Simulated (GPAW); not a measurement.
# Bands by layer and vacuum level of monolayer H-WTe2, part 3 of 5

Aim: the bands that angle-resolved photoemission would see on monolayer H-WTe2, and the vacuum level. Spin–orbit coupling is left out of the bands unless a step names it.

GPAW 26.7.0; DFT, PBEsol, PAW datasets of GPAW, plane waves, scalar-relativistic.

So far, gap on the k-mesh (eV): step 2 (the crystal that the slab is cut from) 0.942.

## (4) Layer-resolved bands, DOS and potential

The main run: bands along the zone's path, the DOS and the planar potential.

File run.py:

```python
import json
import numpy as np
from ase import Atoms
from ase.parallel import paropen
from gpaw import GPAW, PW, FermiDirac, Mixer, MixerDif, setup_paths

setup_paths.insert(0, '.')
atoms = Atoms(['Te', 'W', 'Te'],
              cell=[[3.479318, -0.0, 0.0], [-1.739659, 3.013178, 0.0], [0.0, 0.0, 18.587538]],
              scaled_positions=[[0.666667, 0.333333, 0.597547], [0.333333, 0.666667, 0.5], [0.666667, 0.333333, 0.402453]],
              pbc=(True, True, True))
params = dict(mode=PW(420),
              xc='PBEsol',
              kpts={'size': (12, 12, 1), 'gamma': True},
              occupations=FermiDirac(0.02),
              nbands=-8,
              maxiter=200,
              txt='gs.txt',
              mixer=Mixer(0.05, 8, 80))
atoms.calc = calc = GPAW(**params)
atoms.get_potential_energy()
ef = calc.get_fermi_level()
nk, ns = len(calc.get_ibz_k_points()), calc.get_number_of_spins()
out = dict(free=atoms.get_potential_energy(force_consistent=True), ef=ef, nel=calc.get_number_of_electrons(), cell=atoms.cell[:], frac=atoms.get_scaled_positions(wrap=False),
           eig=[[calc.get_eigenvalues(k, s) for k in range(nk)] for s in range(ns)], forces=atoms.get_forces(apply_constraint=False))
out['v'] = calc.get_electrostatic_potential().mean(axis=(0, 1))
out['site_potential'] = calc.get_atomic_electrostatic_potentials()
dos = calc.dos(shift_fermi_level=False)
e = ef + np.arange(-30, 12, 0.05)
out['e'], out['dos'] = e - ef, dos.raw_dos(e, width=0.12)
kpts = [[0.333333, 0.333333, 0.0], [0.316667, 0.316667, 0.0], [0.3, 0.3, 0.0], [0.283333, 0.283333, 0.0], ..., [0.35, 0.3, 0.0]]  # list cut here
bands = calc.fixed_density(kpts=kpts, symmetry='off', txt='bands.txt', convergence={'bands': -2})
out['band_e'] = [[bands.get_eigenvalues(k, s) for k in range(len(kpts))] for s in range(ns)]
bands.write('bands.gpw', mode='all')
with paropen('out.json', 'w') as f:
    json.dump(out, f, default=lambda a: a.tolist())
```

Started as:

```console
gpaw-setup -f PBEsol Te > setup.log
gpaw-setup -f PBEsol W > setup.log
OMP_NUM_THREADS=1 mpirun -n 4 gpaw python run.py > run.log
```

Numbers of over 12 decimals in the logs are rounded to 6 here.

Output:

```text
__  _  _
 | _ |_)|_||  |
 |__||  | ||/\| - 26.7.0

units:  Angstrom and eV
cores:  4
OpenMP: True

Versions:

Paths:

Git-hashes:

OMP_NUM_THREADS: 1

Environment variables:
  GPAW_CPUPY:          False
  GPAW_DEBUG:          False
  GPAW_MPI_BACKEND:    cgpaw
  GPAW_MPI_OPTIONS:    None
  GPAW_NO_C_EXTENSION: False
  GPAW_NO_GPU_MPI:     False
  GPAW_TRACE:          False
  GPAW_USE_GPUS:       False

Input parameters:
  mode=PW(ecut=420.0),
  kpts=MonkhorstPack(size=(12, 12, 1), gamma=True),
  maxiter=200,
  mixer=Pulay(name='pulay', nmaxold=8, beta=0.05, weight=80, sigma=0.015, g_ss=None),
  nbands=-8,
  occupations=Occupations(name='fermi-dirac', width=0.02, fixmagmom=False),
  xc=XC(name='PBEsol')

Diagonalizing LCAO Hamiltonian
Converting LCAO to pw mode

           Te

        W

           Te

Atoms  # Å, Bohr magnetons
|   | symbol |         x |        y |         z |    initial magnetic moments |
|---|--------|-----------|----------|-----------|-----------------------------|
| 0 |     Te |  1.739661 | 1.004392 | 11.106928 | ( 0.0000,  0.0000,  0.0000) |
| 1 |      W | -0.000002 | 2.008786 |  9.293769 | ( 0.0000,  0.0000,  0.0000) |
| 2 |     Te |  1.739661 | 1.004392 |  7.480610 | ( 0.0000,  0.0000,  0.0000) |

Unit cell  # Å
| periodic |         x |         y |         z |   lengths |     angles |
|----------|-----------|-----------|-----------|-----------|------------|
|      yes |  3.479318 | -0.000000 |  0.000000 |  3.479318 |  90.000000 |
|      yes | -1.739659 |  3.013178 |  0.000000 |  3.479318 |  90.000000 |
|      yes |  0.000000 |  0.000000 | 18.587538 | 18.587538 | 119.999998 |

Number of symmetries: 2
Symmetry operations  # r_c * U_cc + t_c -> r_c
|   | kind |            matrix            |
|---|------|------------------------------|
| 0 |  E   |  1, 0, 0,  0, 1, 0,  0, 0, 1 |
| 1 |  σ   |  1, 0, 0,  0, 1, 0,  0, 0,-1 |

BZ-sampling:
  Number of BZ points: 144
  Number of IBZ points: 74

  Monkhorst-Pack size: [12, 12, 1]
  Monkhorst-Pack shift: [0.041667, 0.041667, 0.0]

K-points  # in reciprocal-cell coordinates
|     |                                coordinates |     weight |
|-----|--------------------------------------------|------------|
|   0 | ( -0.00000000,  -0.00000000,   0.00000000) | 0.00694444 |
|   1 | ( -0.00000000,   0.08333333,   0.00000000) | 0.01388889 |
|   2 | ( -0.00000000,   0.16666667,   0.00000000) | 0.01388889 |
|   3 | ( -0.00000000,   0.25000000,   0.00000000) | 0.01388889 |
|   4 | ( -0.00000000,   0.33333333,   0.00000000) | 0.01388889 |
|   5 | ( -0.00000000,   0.41666667,   0.00000000) | 0.01388889 |
|   6 | ( -0.00000000,   0.50000000,   0.00000000) | 0.00694444 |
|   7 | (  0.08333333,  -0.41666667,   0.00000000) | 0.01388889 |
|   8 | (  0.08333333,  -0.33333333,   0.00000000) | 0.01388889 |
|   9 | (  0.08333333,  -0.25000000,   0.00000000) | 0.01388889 |
| ... |                                            |            |
|  73 | (  0.50000000,   0.50000000,   0.00000000) | 0.00694444 |

Plane wave coefficients: 3827
Cutoff: 420.0 eV

Spin-components: 1 (collinear spins)
Bands:           21
Projectors:      16
Spin-degeneracy: 2
Datatype:        complex128

  Storage: CPU
  Wave functions: 93_911_328 bytes (23_477_832 per core)
  Projectors: 102_855_264 bytes (25_713_816 per core)

Parallelization:
  kpt:    4
  domain: 1
  band:   1

Density:
  Valence electrons: 26.0
  Components: 1
  Grid points: [18 18 90]
  Charge: 0.0  # |e|

Potential:
  Grid points: [18 18 90]

species:
  Te:
    name:    Tellurium
    Z:       52.0
    valence: 6
    core:    46
    charge:  0.0  # [|e|]
    compensation charges:
      type: gauss
      rc: 0.36  # [Å]
      lmax: 2
    cutoffs:
      filter: 2.09  # [Å]
      core: 3.17  # [Å]
    projectors
    | kind |    occ | energy [eV] | rcut [Å] |
    |------|--------|-------------|----------|
    |   5s |  2.000 |     -15.132 |    1.180 |
    |   5p |  4.000 |      -5.970 |    1.196 |
    |    s |        |      12.080 |    1.180 |
    |    p |        |      21.241 |    1.196 |
    |    d |        |       0.000 |    1.238 |

    Using partial waves for Te as LCAO basis

  W:
    name:    Tungsten
    Z:       74.0
    valence: 14
    core:    60
    charge:  0.0  # [|e|]
    compensation charges:
      type: gauss
      rc: 0.40  # [Å]
      lmax: 2
    cutoffs:
      filter: 2.36  # [Å]
      core: 3.02  # [Å]
    projectors
    | kind |    occ | energy [eV] | rcut [Å] |
    |------|--------|-------------|----------|
    |   5s |  2.000 |     -78.864 |    1.344 |
    |   6s |  2.000 |      -5.730 |    1.344 |
    |   5p |  6.000 |     -43.252 |    1.355 |
    |   6p |  0.000 |      -1.338 |    1.355 |
    |   5d |  4.000 |      -4.526 |    1.228 |
    |    d |        |      22.686 |    1.228 |

    Using partial waves for W as LCAO basis

Reference energy: -808066.588330  # eV

eigensolver:
  PPCG
  Converge bands: occupied
  niter=2

density mixing:
  Pulay-Mixer
  Linear mixing parameters: 0.05
  Old densities: 8
  Fourier metric: weight=80, sigma=0.015

occupation numbers:
  Fermi-Dirac:
    width: 0.0200  # eV

poisson solver:
  ecut: 3360.0  # eV

xc functional:
  name: PBEsol with 2 nearest neighbor stencil

Initialization done in: 1.514 s

convergence criteria:
- Maximum [total energy] change in last 3 cyles: 0.0005 eV / valence electron
- Maximum integral of absolute [dens]ity change: 0.0001 electrons / valence electron
- Maximum integral of absolute [eigenst]ate change: 4e-08 eV^2 / valence electron
maximum number of iterations: 200

SCF iterations
|iter     |     time |      energy | eigst |  dens |
|---------|----------|-------------|-------|-------|
|iter:   1|       0s |  -20.162523 | -0.04 |       |
|iter:   2|       3s |  -20.051306 | -1.66 | -1.18 |
|iter:   3|       6s |  -19.904787 | -2.24 | -1.23 |
|iter:   4|       9s |  -19.824478 | -2.23 | -1.34 |
|iter:   5|      11s |  -19.821073 | -2.89 | -1.65 |
|iter:   6|      14s |  -19.817017c| -3.13 | -1.84 |
|iter:   7|      17s |  -19.817370c| -3.79 | -2.47 |
|iter:   8|      20s |  -19.817073c| -3.99 | -2.61 |
|iter:   9|      23s |  -19.817051c| -5.07 | -3.27 |
|iter:  10|      25s |  -19.817051c| -5.72 | -3.53 |
|iter:  11|      28s |  -19.817052c| -6.20 | -3.82 |
|iter:  12|      31s |  -19.817052c| -6.72 | -4.30c|
|iter:  13|      34s |  -19.817052c| -7.17 | -4.43c|
|iter:  14|      36s |  -19.817052c| -7.53c| -5.05c|

Converged in 14 steps
SCF loop duration: 39.316 s (2.808 s/step)
Energy contributions relative to reference atoms: (reference = -808066.588330)

Energy contributions:
  Kinetic:          24.089870
  Coulomb:         -23.327620
  Zero:              0.075129
  External:          0.000000
  Xc:              -20.654430
  Entropy:          -0.000000
  Spinorbit:         0.000000
  ----------------------------
  Free energy:     -19.817052
  Extrapolated:    -19.817052

dipole moment: (3.114556, -1.798300, -0.000512)  # |e|*Ang

Fermi level: 0.716
Eigenvalues  # (at kpt = [-0.000, -0.000, 0.000])
| band index |      eig [eV] | occ [0-2] |
|------------|---------------|-----------|
|          0 |       -73.360 |     2.000 |
|        ... |               |           |
|          5 |       -11.825 |     2.000 |
|          6 |        -5.541 |     2.000 |
|          7 |        -1.903 |     2.000 |
|          8 |        -1.537 |     2.000 |
|          9 |        -1.537 |     2.000 |
|         10 |        -0.573 |     2.000 |
|         11 |        -0.573 |     2.000 |
|         12 |        -0.420 |     2.000 |
|         13 |         3.566 |     0.000 |
|         14 |         3.566 |     0.000 |
|         15 |         3.862 |     0.000 |
|         16 |         3.862 |     0.000 |
|         17 |         4.269 |     0.000 |
|         18 |         4.741 |     0.000 |
|         19 |         5.341 |     0.000 |
|         20 |         6.329 |     0.000 |

Gap: 1.252 eV
Transition (v -> c):
  (s=0, k=52, n=12, [0.33, 0.33, 0.00]) -> (s=0, k=52, n=13, [0.33, 0.33, 0.00])
No difference between direct/indirect transitions

Forces  # eV/Ang
|        x |        y |        z |
|----------|----------|----------|
| -0.00003 |  0.00002 | -0.01101 |  # Te   0
|  0.00006 | -0.00003 |  0.00000 |  # W    1
| -0.00003 |  0.00002 |  0.01101 |  # Te   2

Force computation time: 0.173  # s
```

Elapsed: 69 s, on 4 MPI ranks of Arm Neoverse V1, shared host; 4.6 min of CPU time.

This step gave:

| Property | Result |
| --- | --- |
| free energy | -19.82 eV |
| Fermi energy | 0.7156 eV |
| gap on the k-mesh | 1.252 eV |
| ionisation potential, upper face | 4.758 eV |
| ionisation potential, lower face | 4.758 eV |

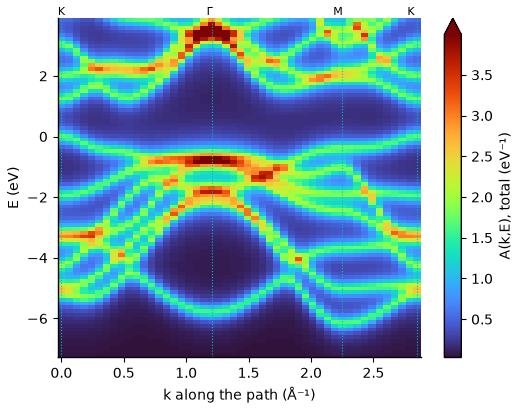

A(k,E), total over k along the path and E. Zero: valence-band maximum.

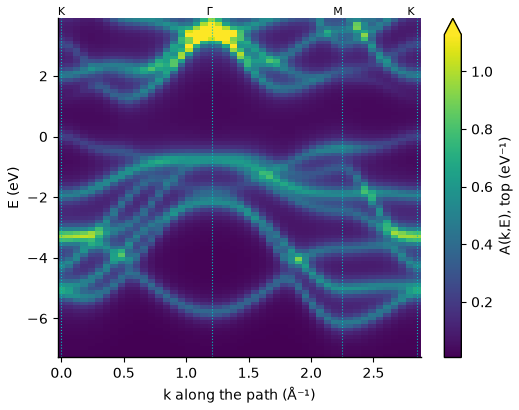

A(k,E), top over k along the path and E. Zero: valence-band maximum.

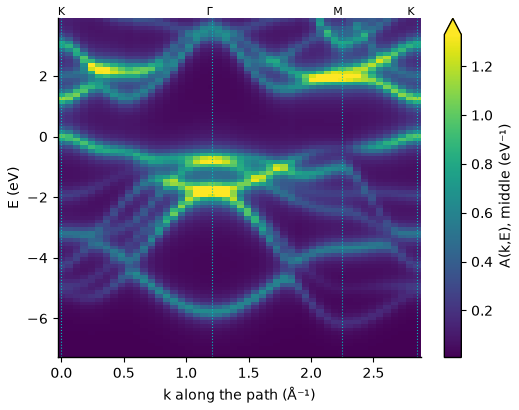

A(k,E), middle over k along the path and E. Zero: valence-band maximum.

Peaks of A(k,E) at the labelled points: for each region the eleven nearest the zero at most, each over 6 % of that point's highest, and the highest may be left out; weight and spread sum the levels within three half widths or 0.3 eV, so near peaks share levels. Peaks of the spectral function, the first 40 of 63 rows:

```
point  weight on  E (eV)  A (1/eV)  weight near the peak  rms spread of levels (eV)
    K      total   -5.03     2.622                     2                      0.107
    K      total   -4.25     1.939                     1                          0
    K      total   -3.27     2.954                     2                      0.074
    K      total   -1.93      1.72                     1                          0
    K      total   -0.01     1.697                     1                          0
    K      total    1.25     1.783                     1                          0
    K      total    2.03     1.805                     1                          0
    K      total    3.05      1.76                     1                          0
    K        top   -5.07     0.699                 0.531                      0.107
    K        top   -4.25     0.538                 0.275                          0
    K        top   -3.31     0.955                 0.649                      0.073
    K        top   -1.93     0.493                 0.289                          0
    K        top   -0.01     0.217                 0.125                          0
    K        top    2.03     0.475                 0.284                          0
    K        top    3.05     0.256                 0.136                          0
    K     middle   -4.97     0.242                 0.162                      0.101
    K     middle   -4.25     0.267                 0.142                          0
    K     middle   -3.21     0.523                 0.317                      0.025
    K     middle   -1.93     0.256                 0.141                          0
    K     middle   -0.01     0.988                 0.596                          0
    K     middle    1.25     1.122                 0.667                          0
    K     middle    2.03     0.458                 0.218                          0
    K     middle    3.05     0.843                 0.502                          0
    Γ      total   -5.79     1.616                     1                          0
    Γ      total   -1.79     3.752                     3                      0.172
    Γ      total   -0.79     4.444                     3                      0.072
    Γ      total    3.37     4.463                     4                      0.148
    Γ      total    3.59     4.627                     5                      0.259
    Γ        top   -5.79     0.386                  0.24                          0
    Γ        top   -2.13     0.561                 0.456                      0.172
    Γ        top   -0.77       0.6                 0.413                      0.076
    Γ        top    3.37     1.422                 1.301                      0.148
    Γ        top    3.59      1.53                 1.614                      0.254
    Γ     middle   -5.79     0.646                 0.401                          0
    Γ     middle   -1.79     1.999                 1.278                      0.085
    Γ     middle   -0.79     1.377                 0.898                      0.069
    Γ     middle    3.59     0.627                 0.564                      0.187
    M      total   -5.01     1.701                     1                          0
    M      total   -3.69     1.721                     1                          0
    M      total   -2.45     1.879                     2                      0.286
```

From the valence-band maximum. Planar mean, electrostatic potential against z:

```
z (Å)  planar mean, electrostatic potential (eV)
    0                                       4.76
    1                                       4.76
    2                                       4.76
    3                                       4.76
    4                                       4.75
    5                                       4.70
    6                                       3.70
    7                                      -10.1
    8                                      -10.0
    9                                      -14.8
   10                                      -6.01
   11                                      -20.5
   12                                     -0.656
   13                                       4.43
   14                                       4.74
   15                                       4.76
   16                                       4.76
   17                                       4.76
   18                                       4.76
```

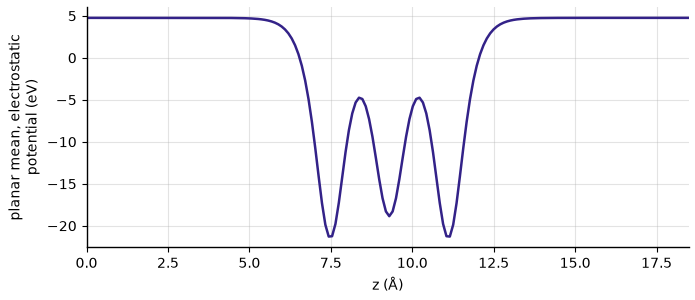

Planar mean, electrostatic potential against z.

The DOS has structure finer than the step of the table below, so its rows give means over 1 eV, whole bins alone (the curve runs from -14.5 to 4.72 eV). Peaks (eV: height): -4.9: 3.75, -3.7: 3.84, -2.5: 3.52, -1.7: 4.53, -0.5: 3.54, 2.1: 5.90, 3.9: 4.05.

DOS against E, zero at the valence-band maximum; means over each step:

```
E (eV)  DOS (states/eV/cell)
   -13                 0.380
   -12                  1.02
   -11                  2.34
   -10                 0.266
    -9                     0
    -8                     0
    -7                     0
    -6                 0.631
    -5                  2.15
    -4                  2.11
    -3                  2.33
    -2                  2.93
    -1                  2.91
     0                 0.930
     1                 0.495
     2                  3.73
     3                  1.92
     4                  2.68
```

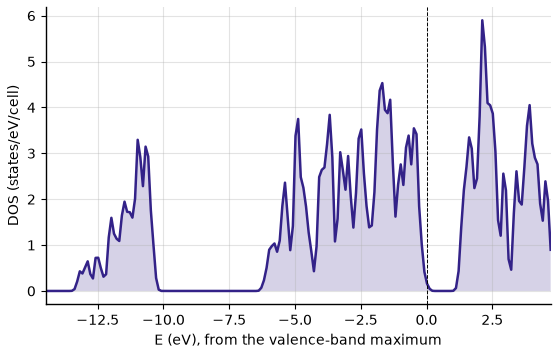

DOS, plotted against E.

Electrostatic potential energy averaged over the atom's compensation charge by atom:

```
atom  electrostatic potential energy averaged over the atom's compensation charge (eV)
 Te1                                                                              -132
  W2                                                                              -100
 Te3                                                                              -132
```

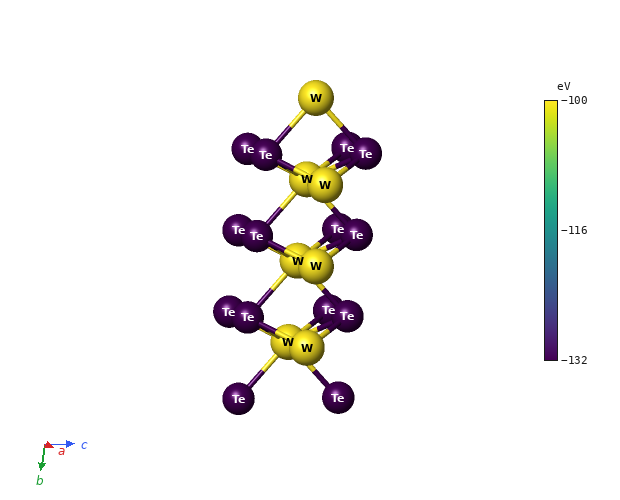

Atoms coloured by electrostatic potential energy averaged over the atom's compensation charge. 1×3×1 cells are drawn. Some periodic images of atoms are drawn too.

States with weight above 0.08 nearest the zero at K of the zone, within the window kept, -6.2 to 3.9 eV (levels that the program groups as degenerate share a row):

```
E (eV)  weight, total  weight, top  weight, middle
 -5.16           1.00         0.28            0.05
 -4.95           1.00         0.25            0.11
 -4.25           1.00         0.28            0.14
 -3.35           1.00         0.38            0.01
 -3.20           1.00         0.27            0.31
 -1.93           1.00         0.29            0.14
  0.00           1.00         0.12            0.60
  1.25           1.00         0.02            0.67
  2.03           1.00         0.28            0.22
  3.04           1.00         0.14            0.50
```

States with weight above 0.08 nearest the zero at Γ of the zone, within the window kept, -6.2 to 3.9 eV (levels that the program groups as degenerate share a row):

```
E (eV)  weight, total  weight, top  weight, middle
 -5.78           1.00         0.24            0.40
 -2.15           1.00         0.31            0.07
 -1.78           2.00         0.15            1.20
 -0.82           2.00         0.23            0.65
 -0.66           1.00         0.18            0.25
  3.32           2.00         0.62            0.22
  3.62           2.00         0.68            0.31
```

States with weight above 0.08 nearest the zero at M of the zone, within the window kept, -6.2 to 3.9 eV (levels that the program groups as degenerate share a row):

```
E (eV)  weight, total  weight, top  weight, middle
 -5.01           1.00         0.35            0.04
 -3.69           1.00         0.23            0.36
 -2.46           1.00         0.19            0.18
 -1.89           1.00         0.31            0.12
 -1.03           1.00         0.16            0.37
 -0.38           1.00         0.31            0.09
  1.93           1.00         0.04            0.74
  2.17           1.00         0.16            0.39
  3.07           1.00         0.18            0.43
  3.52           1.00         0.24            0.15
```

The largest force component on a free atom is 0.011 eV/Å, so the atoms are at rest for these settings too.

[end of part 3 of 5]

[Logs are printed without paths, hosts, clocks, repeated set-up lines and the standing remarks that a program may print on its own settings, such as how far it seeks lower states.]

[Hosts, paths, dates, database ids (printed as entryN), source tags and the programs' standing remarks are cut or masked in the printed files.]

[Maps of the electrostatic potential energy from the unnamed code leave out the sawtooth potential of an applied field or a dipole correction, so their vacuum need not be flat; work functions include it.]
